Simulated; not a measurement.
CdSnS2 (interface cell)

```cif
data_structure
_symmetry_space_group_name_H-M 'P 1'
_symmetry_Int_Tables_number 1
_cell_length_a 4.0584
_cell_length_b 4.0584
_cell_length_c 33.1526
_cell_angle_alpha 90.000
_cell_angle_beta 90.000
_cell_angle_gamma 120.000
_cell_volume 472.88
loop_
_atom_site_label
_atom_site_type_symbol
_atom_site_fract_x
_atom_site_fract_y
_atom_site_fract_z
_atom_site_occupancy
Sn1 Sn 0.33333 0.66667 0.20757 1
S1 S 0.66667 0.33334 0.24796 1
Sn2 Sn 0.00000 0.00000 0.31333 1
S2 S 0.33333 0.66667 0.35300 1
Sn3 Sn 0.66667 0.33333 0.41930 1
S3 S 0.00000 0.00000 0.45695 1
S4 S 0.00001 0.00003 0.56392 1
Cd1 Cd 0.33335 0.66670 0.58354 1
S5 S 0.33335 0.66670 0.66676 1
Cd2 Cd 0.66669 0.33337 0.68611 1
S6 S 0.66668 0.33335 0.77052 1
Cd3 Cd 0.00001 0.00002 0.78314 1
```

Computed with DFT PBEsol, scalar-relativistic, plane waves, PAW.

Core electrons are frozen (PAW), and the valence fields are smoothed inside the atomic spheres.

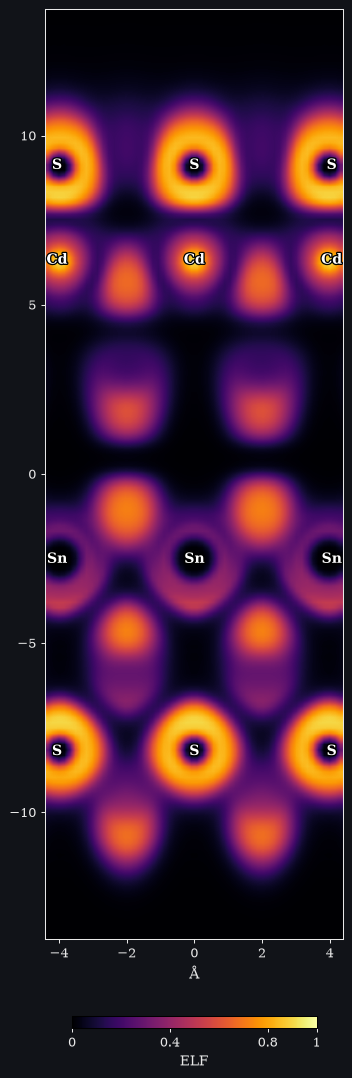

Figure 1. ELF on the (11̄0) plane of the calculation cell, a cut from vacuum to vacuum.

What do the fields say about this system?

Answer. The section cuts through S, Sn and Cd sites.
The ELF also peaks beside S, away from the bonds: lone-pair regions.
The features right at Cd lie inside the PAW spheres, where the map follows smoothed inner orbitals and isn't to be read closely.

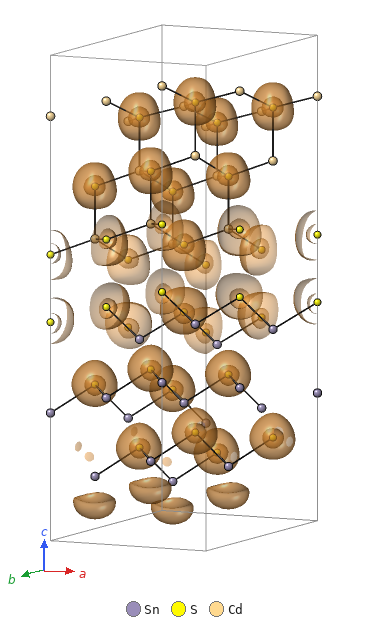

Figure 2. Isosurface of the electron localisation function at 0.7 (orange), seen at an oblique angle. Only the valence region is drawn (cores and ρ < 0.01 e/Å³ removed). Sticks mark near contacts.

What do the ELF domains correspond to?

Answer. At this value the surface marks out one lobe on Sn, pointing away from the bonds (lone pairs) and six regions wrapped around S (the valence shell of each), counted in one cell of 12 atoms. Counts are for one cell; the picture repeats the cell along the surface. Along the contacts the grid gives the following. Cd–S (2.38 Å): the ELF peaks at about 0.85 in the valence shell of S, 0.8 Å from its nucleus, and is about 0.35 at the midpoint. Sn–S (2.65 Å): the ELF peaks at about 0.85 in the valence shell of S, 0.8 Å from its nucleus, and is about 0.50 at the midpoint.

Metal or insulator at this level of theory?

Answer. It is metallic or semimetallic at this level of theory: no gap opens.

The PBEsol relaxation behind this (12 atoms in its input) took 2.9 min of wall time on 4 threads of Intel Xeon 6975P-C (Granite Rapids), with a peak memory of 1.8 GiB. Launch command: `dft run input.yaml --threads 4 --pin off --max-ram 10240MiB --backend cpu --events-out ev --progress --plain --runs-dir out`. The host was shared, so the time is rough. The program was a development build.
